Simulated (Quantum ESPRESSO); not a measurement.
# Zone-centre vibrations of Ca₂Si

Ca₂Si, cubic, space group Fm3̄m (No. 225), a = 7.001 Å. Zone-centre modes computed with LDA in Quantum ESPRESSO (a plane-wave cutoff of 680 eV and 8 × 8 × 8 k-points), at the computed lattice constants. Each line is drawn with a width of 8 cm⁻¹, chosen for the plot; the lines are those of transverse modes, and the longitudinal ones of polar modes lie higher.

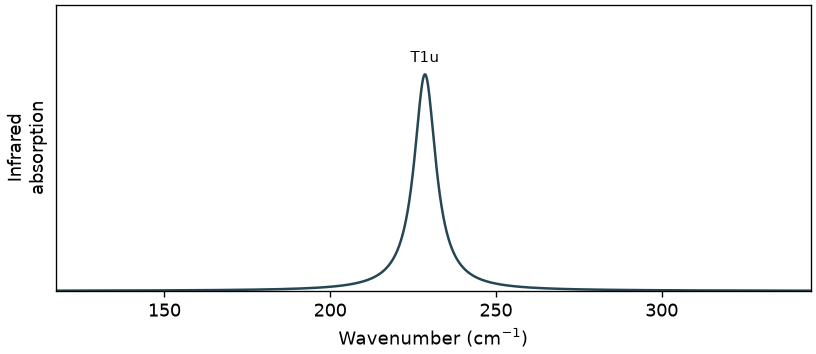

The primitive cell has three atoms, so there are 6 optical modes at the zone centre; they fall on two frequencies. Only the T1u mode at 228.6 cm⁻¹ shows in the infrared spectrum.

The run says nothing on whether this crystal structure is the stable one.

Measured cost of this study's runs, whether or not they are used above (LDA, Ca2Si, 3 atoms, k-mesh 8×8×8, cutoff 50 Ry), on shared hosts:

| program | run | hardware | wall time |
| --- | --- | --- | --- |
| Quantum ESPRESSO's pw.x | SCF | 4 MPI ranks of Arm Neoverse V1 | 28 s |
| Quantum ESPRESSO's ph.x | phonons by linear response | 4 MPI ranks of Arm Neoverse V1 | 8 min |
| Quantum ESPRESSO's dynmat.x | zone-centre modes, IR and Raman | 1 thread of Arm Neoverse V1 | 0.46 s |

Each time is that of one step. Some steps read the files of earlier runs, which need not all be listed here.

[This study's Quantum ESPRESSO runs used version 7.5.]
